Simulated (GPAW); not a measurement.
# Electron bands of AlGaN₂

AlGaN₂ in the tetragonal space group P4̄m2; a = 3.141 Å and c = 4.424 Å. The plot shows bands calculated in GPAW with the LDA functional (a plane-wave cutoff of 600 eV). Dots are the computed points. Zero is the top of the valence band.

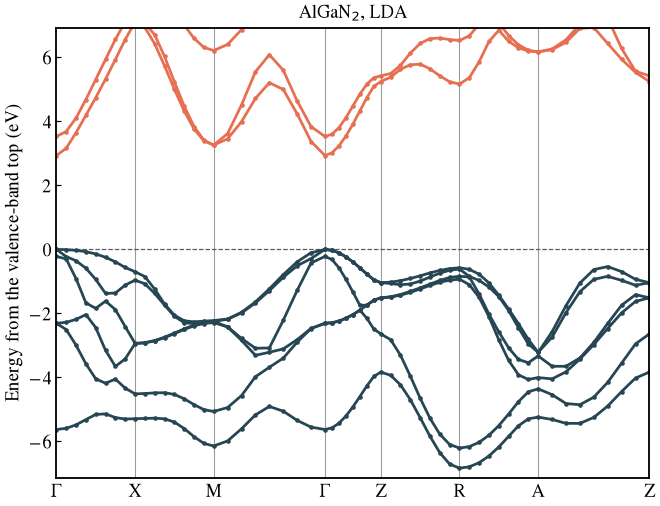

**Where on the path is the highest filled state?** At Γ.

**Where does the lowest empty state lie?** At Γ.

**Is the gap on this path direct, and how large is it?** Direct, 2.93 eV.

LDA as a rule gives too small a gap, so the measured one is probably larger. Whether AlGaN₂ takes this structure at room conditions isn't tested here.

Measured cost of this study's runs, whether or not they are used above (GPAW, LDA, AlGaN2, 4 atoms, cutoff 600 eV), all on 4 MPI ranks of Arm Neoverse V2, shared host:

| run | k-mesh | wall time |
| --- | --- | --- |
| SCF | 8×8×6 | 6.4 s |
| bands | – | 6.1 s |

Each time is that of one step. Some steps read the files of earlier runs, which need not all be listed here.
